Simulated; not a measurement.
# MgNH (triplet): one geometry, many settings at distance N1–Mg2 = 1.882 Å

Aim: run MgNH (triplet) at one geometry under a spread of methods and options, and see what each costs and gives.

Method: the settings change from run to run; program: unnamed code, Gaussian basis.

29 further runs of the same task are left out: 14 for a known fault of the program, 12 that didn't finish, 3 set aside as unsound or not needed. Runs told in other sessions of the task aren't counted.

## (1) The system

The geometry derives from a PBE0/def2-TZVP stationary point (not a proven minimum). One bond is set to the value named and the two fragments are kept rigid.

3 atoms, charge 0, spin multiplicity 3.

Atoms are counted from 1 here; the program's logs count them from 0.

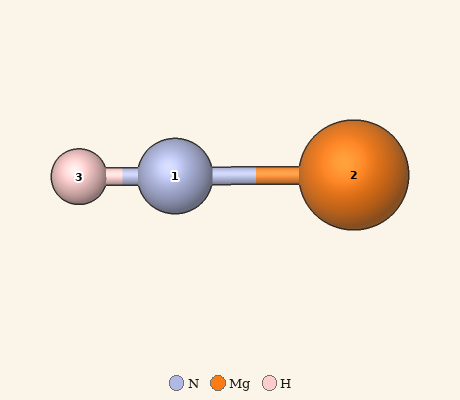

The geometry (nitrogen light blue, magnesium orange, hydrogen pink); atoms are numbered from 1 in the order of the file.

## (2) HF (ROHF)/6-31G

in.yaml

```yaml
crystal:
  periodic: [false, false, false]
  atoms:
    - {symbol: N, position_ang: [0.000000, 0.000000, 0.290233]}
    - {symbol: Mg, position_ang: [0.000000, 0.000000, -1.591467]}
    - {symbol: H, position_ang: [0.000000, 0.000000, 1.301233]}
basis:
  gaussian: {orbitals: 6-31G}
magnetization: {spin_polarized: false, initial_magnetization: 2}
hamiltonian: {xc: hf}
accuracy: high
output: {orbitals: {seedname: orbitals}}
```

Run with:

```sh
$ dft run in.yaml --threads 1 --pin off --events-out ev --progress --plain --max-ram 2393MiB
```

Standard output:

```text
Functional definition: HF
  name "HF"
  cite "Fock, Z. Phys. 61, 126 (1930) doi:10.1007/BF01340294"
  parent pbe
  exchange = exact_x
  correlation = 0
527 factors; integrals over basis functions are off by at most 3.2e-9 eV
mean field evaluation 1: about -6925.0390 eV, gradient 2.1e1 eV
mean field evaluation 2: about -6925.0804 eV, gradient 2.1e1 eV
mean field evaluation 4: about -6926.6657 eV, gradient 2.9e0 eV
mean field evaluation 8: about -6926.7269 eV, gradient 2.6e-1 eV
mean field evaluation 16: about -6926.7276 eV, gradient 2.9e-8 eV
mean field evaluation 32: about -6924.9385 eV, gradient 9.9e-1 eV
mean field -6926.72763762 eV, -254.5525455779 hartree, gradient 2.9e-8 eV, S^2 2.000000; 0 other end points of the search recorded, 0 dependent functions left out
reference -6926.72763762 eV, -254.5525455779 hartree; 11, 9 occupied and 13, 15 virtual orbitals, 527 factors
Total energy: -6926.72763762 eV, -254.5525455779 hartree
```

Run time: 0.24 s. Hardware: 1 thread of Arm Neoverse V2, shared host.

## (3) MRCISD+Q(relaxed)(4,8)/6-31G

Edit in.yaml of step 2 so:

```diff
@@ -9,4 +9,3 @@
 magnetization: {spin_polarized: false, initial_magnetization: 2}
-hamiltonian: {xc: hf}
-accuracy: high
-output: {orbitals: {seedname: orbitals}}
+hamiltonian: {pseudopotentials: {relativity: scalar}}
+correlation: {method: fic_mrcisd_q_relaxed, electrons: valence, active_space: {window: {electrons: 4, orbitals: 8}, states: [{multiplicity: 3, weights: [0.5, 1, 0.5, 0.5]}, {multiplicity: 5, weights: [1]}]}}
```

Launched as before.

Standard output, shortened:

```text
Functional definition: HF
  name "HF"
  cite "Fock, Z. Phys. 61, 126 (1930) doi:10.1007/BF01340294"
  parent pbe
[...]
502 factors; integrals over basis functions are off by at most 1.4e-7 eV
[...]
mean field -6935.11089743 eV, -254.8606246936 hartree, gradient 2.6e-6 eV, S^2 2.000000; 5 other end points of the search recorded, 0 dependent functions left out
reference -6935.11089743 eV, -254.8606246936 hartree; 11, 9 occupied and 13, 15 virtual orbitals, 502 factors
state -6935.77047188 eV, -254.8848636076 hartree
state -6935.76935631 eV, -254.8848226112 hartree
state -6934.11629100 eV, -254.8240735816 hartree
state -6932.13804499 eV, -254.7513743816 hartree
contracted CI cycle   1: correlation 0.00000000 eV, 0.0000000000 hartree, residual 1.26e1 eV
contracted CI cycle   2: correlation -2.14645747 eV, -0.0788808570 hartree, residual 2.39e0 eV
[...]
contracted CI cycle   2: correlation -1.95626393 eV, -0.0718913734 hartree, residual 2.34e0 eV
contracted CI cycle   3: correlation -2.05219600 eV, -0.0754168118 hartree, residual 8.75e-1 eV
contracted CI cycle   4: correlation -2.06651637 eV, -0.0759430760 hartree, residual 3.13e-1 eV
contracted CI cycle   5: correlation -2.06839422 eV, -0.0760120857 hartree, residual 1.16e-1 eV
contracted CI cycle   6: correlation -2.06868931 eV, -0.0760229299 hartree, residual 4.62e-2 eV
contracted CI cycle   7: correlation -2.06873906 eV, -0.0760247583 hartree, residual 1.87e-2 eV
contracted CI cycle   8: correlation -2.06874742 eV, -0.0760250655 hartree, residual 6.68e-3 eV
contracted CI cycle   9: correlation -2.06874854 eV, -0.0760251066 hartree, residual 2.65e-3 eV
contracted CI cycle  10: correlation -2.06874870 eV, -0.0760251124 hartree, residual 1.05e-3 eV
state -6932.42223967 eV, -254.7618183434 hartree; corrected -6934.57167464 eV, -254.8408086216 hartree
Total energy: -6936.39465477 eV, -254.9078019056 hartree
Relativity: scalar
```

It took 8.5 s on 1 thread of Arm Neoverse V2, shared host.

From the report: 192 determinants; active occupations (of the averaged states) 1.33, 1.19, 0.95, 0.39, 0.10, 0.02, 0.01, 0.01.

## (4) CCSDT(Q)/B on ROHF/6-31G

in.yaml

```yaml
crystal:
  periodic: [false, false, false]
  atoms:
    - {symbol: N, position_ang: [0.000000, 0.000000, 0.290233]}
    - {symbol: Mg, position_ang: [0.000000, 0.000000, -1.591467]}
    - {symbol: H, position_ang: [0.000000, 0.000000, 1.301233]}
basis:
  gaussian: {orbitals: 6-31G}
magnetization: {spin_polarized: false, initial_magnetization: 2}
correlation: {method: ccsdt_q_b, electrons: valence}
```

The command is unchanged.

Standard output, shortened:

```text
Functional definition: HF
  name "HF"
  cite "Fock, Z. Phys. 61, 126 (1930) doi:10.1007/BF01340294"
  parent pbe
[...]
501 factors; integrals over basis functions are off by at most 1.4e-7 eV
[...]
mean field -6926.72763760 eV, -254.5525455771 hartree, gradient 2.7e-6 eV, S^2 2.000000; 5 other end points of the search recorded, 0 dependent functions left out
[...]
determinant -6926.72763760 eV, -254.5525455771 hartree, with singles and doubles -6929.67050302 eV, -254.6606938865 hartree
determinant -6924.94740734 eV, -254.4871233218 hartree, with singles and doubles -6927.89848647 eV, -254.5955734794 hartree
2 core orbitals not correlated: weight in the atoms' cores, before any rotation towards them, 1.000 or more for the frozen orbitals, at most 0.000 for the correlated occupied ones
reference -6926.72763760 eV, -254.5525455771 hartree; 9, 7 occupied and 13, 15 virtual orbitals, 501 factors
second order -2.55965623 eV of doubles, -0.02163781 eV of singles
cycle   1  -2.75942145 eV  change   -1.8e-1 eV  update   7.0e-2
[...]
cycle  22  -3.01617812 eV  change   -6.5e-7 eV  update   5.2e-7
perturbative correction -0.00750350 eV, -0.0002757487 hartree
Total energy: -6929.75131922 eV, -254.6636638273 hartree
```

Run time: 8.5 s. Hardware: 1 thread of Arm Neoverse V2, shared host; peak memory 0.27 GiB.

From the report: correlation -3.0237 eV; T1 0.020; largest double amplitude 0.05.

## (5) BCCD(T)/6-31G

Edit in.yaml of step 4 so:

```diff
@@ -8,3 +8,6 @@
   gaussian: {orbitals: 6-31G}
-magnetization: {spin_polarized: false, initial_magnetization: 2}
-correlation: {method: ccsdt_q_b, electrons: valence}
+magnetization: {spin_polarized: true, initial_magnetization: 2}
+hamiltonian: {xc: {name: r2SCAN}}
+correlation: {method: bccd_t, electrons: outside_noble_gas, diis_vectors: 12}
+accuracy: high
+scf: {lower_state_search: full}
```

Launched as before.

Standard output, shortened:

```text
Functional definition: r2SCAN
  name "r2SCAN"
  cite "Furness, Kaplan, Ning, Perdew & Sun, J. Phys. Chem. Lett. 11, 8208 (2020) doi:10.1021/acs.jpclett.0c02405"
  cite "Furness, Kaplan, Ning, Perdew & Sun, J. Phys. Chem. Lett. 11, 9248 (2020) doi:10.1021/acs.jpclett.0c03077"
  parent r2scan
[...]
527 factors; integrals over basis functions are off by at most 3.2e-9 eV
[...]
mean field -6945.69584925 eV, -255.2496144981 hartree, gradient 2.2e-8 eV, S^2 2.002720; 6 other end points of the search recorded, 0 dependent functions left out
6 core orbitals not correlated: weight in the atoms' cores, before any rotation towards them, 1.000 or more for the frozen orbitals, at most 0.000 for the correlated occupied ones
reference -6926.55696702 eV, -254.5462735490 hartree; 5, 3 occupied and 13, 15 virtual orbitals, 527 factors
second order -2.69132470 eV of doubles, -0.11933208 eV of singles
cycle   1  -2.82622203 eV  change   -1.8e-2 eV  update   7.1e-2
[...]
cycle  25  -2.98726089 eV  change   7.2e-11 eV  update  5.9e-10
perturbative correction -0.07086178 eV, -0.0026041222 hartree
Total energy: -6929.61508968 eV, -254.6586574840 hartree
```

It took 16 s on 1 thread of Arm Neoverse V2, shared host.

From the report: ⟨S²⟩ of the determinant 2.003 (pure triplet: 2.00); correlation -3.0581 eV; largest double amplitude 0.05.

## (6) The runs in one table

Where basis and cores are those of an earlier FCI/6-31G run (-6929.6733 eV), and the records show the same count of frozen orbitals and kind of state, the miss against it is given; a blank cell means that this couldn't be shown.

```csv
level,correlated,functions,energy (eV),from FCI (meV),time
HF (ROHF)/6-31G,,24,-6926.7276,2945.6,0.24 s
"MRCISD+Q(relaxed)(4,8)/6-31G (mean of several states, relativity set)",valence,24,-6936.3947,,8.5 s
CCSDT(Q)/B on ROHF/6-31G,valence,24,-6929.7513,,8.5 s
BCCD(T)/6-31G (on r2SCAN orbitals),outside noble gas,24,-6929.6151,58.2,16 s
```

## (7) Results

```
quantity                                     value
    runs                                         4
quickest                   HF (ROHF)/6-31G, 0.24 s
 slowest  BCCD(T)/6-31G (on r2SCAN orbitals), 16 s
```

What this shows: Total energies in different bases, with other cores or another treatment of relativity can't be set against each other. BCCD(T)/6-31G (on r2SCAN orbitals) took 65 times as long as HF (ROHF)/6-31G; the jobs differ in more than the method. Hartree-Fock, CASSCF and CASCI lack dynamic correlation by design. Cores frozen from Kohn-Sham orbitals shift the total energy.
